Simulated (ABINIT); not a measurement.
## BP (scaled on purpose to 1.08 of the tabulated volume): shift of the fundamental gap against temperature, fitted and tested on a withheld row

System: BP (scaled on purpose to 1.08 of the tabulated volume), 1 B and 1 P in the cell, space group F-43m. Cell as run: a = 3.292, b = 3.292, c = 3.292 Å, angles 60.0, 60.0, 60.0°, 2 atoms.

Method: DFT LDA, scalar-relativistic, plane waves, PseudoDojo norm-conserving pseudopotentials (ABINIT 10.8.3). Settings shared by all rows: cutoff 38 Ha, 24×24×24 k-mesh, fixed occupations, 4×4×4 q-mesh, fine mesh 24×24×24, 14 bands, sternheimer 1, zcut 0.01 eV, froehlich correction on.

Non-adiabatic Allen-Heine-Cardona theory, fixed cell.

Computed values, one withheld:

| temperature (K) | shift of the fundamental gap (meV) |
| --- | --- |
| 0 | ? |
| 100 | -112 |
| 200 | -118 |
| 300 | -131 |
| 400 | -150 |
| 500 | -172 |
| 600 | -196 |
| 700 | -221 |
| 800 | -247 |

What shift of the fundamental gap should the row at temperature = 0 K hold? Fit a suitable law to the other rows.

**Law.** In a one-oscillator model the gap shift follows the Bose–Einstein number n = 1/(exp(Θ/T) − 1). A scan over Θ on the fitted rows gives the least misfit at Θ = 750 K, and the rest is a straight line in n. In symbols, ΔE = c0 + c1 n, with shift of the fundamental gap in meV.

**Fit.** Least squares on 8 rows: the means are 0.268574 for n and -168.375 for the value; the sums about the means are Sxx = 0.393777 and Sxy = -82.2431. So c1 = Sxy/Sxx = -208.86 and c0 = -168.375 − c1 × 0.268574 = -112.28.

| temperature (K) | n | computed | fit | computed − fit |
| --- | --- | --- | --- | --- |
| 100 | 5.534e-4 | -112 | -112.4 | 0.4 |
| 200 | 0.024084 | -118 | -117.3 | -0.7 |
| 300 | 0.089425 | -131 | -131.0 | 0.0 |
| 400 | 0.18113 | -150 | -150.1 | 0.1 |
| 500 | 0.28722 | -172 | -172.3 | 0.3 |
| 600 | 0.40155 | -196 | -196.1 | 0.1 |
| 700 | 0.52096 | -221 | -221.1 | 0.1 |
| 800 | 0.64367 | -247 | -246.7 | -0.3 |

An adiabatic single oscillator would have c0 = c1/2 = -104 meV; the fit has c0 = -112 meV, close to that.

**Prediction.** At temperature = 0 K, n = 0, so the law predicts -112.3 meV. The computed value is -111 meV, 1.3 above the prediction (1.1 % of it). The row lies beyond the fitted rows, so this is an extrapolation. The miss is 4 times the rms residual of the fit, 0.3.

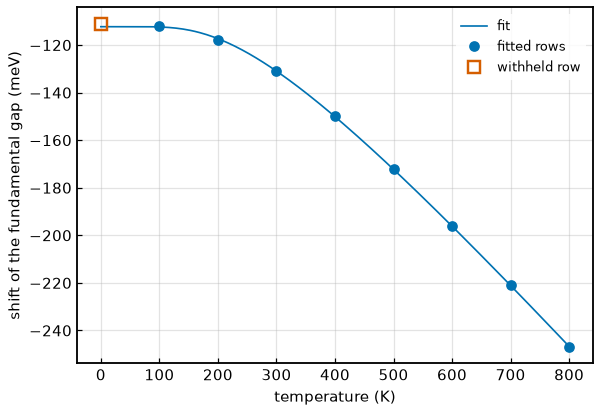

The rows, the fitted law and the withheld row.

Wall times in the study that this comes from, which may hold more runs than are used here (ABINIT, LDA, BP, 2 atoms, cutoff 38 Ha, q-mesh 4×4×4), all on 4 MPI ranks of Arm Neoverse V1, shared host:

| run | k-mesh | dense mesh | wall time |
| --- | --- | --- | --- |
| phonons and first-order potentials by linear response | 8×8×8 | – | 14 min |
| electron-phonon self-energy | 24×24×24 | 24×24×24 | 2.7 min |

Each time is that of one step. Some steps read the files of earlier runs, which need not all be listed here.

[Hosts, paths, dates, database ids (printed as entryN), source tags and the programs' standing remarks are cut or masked in the printed files.]
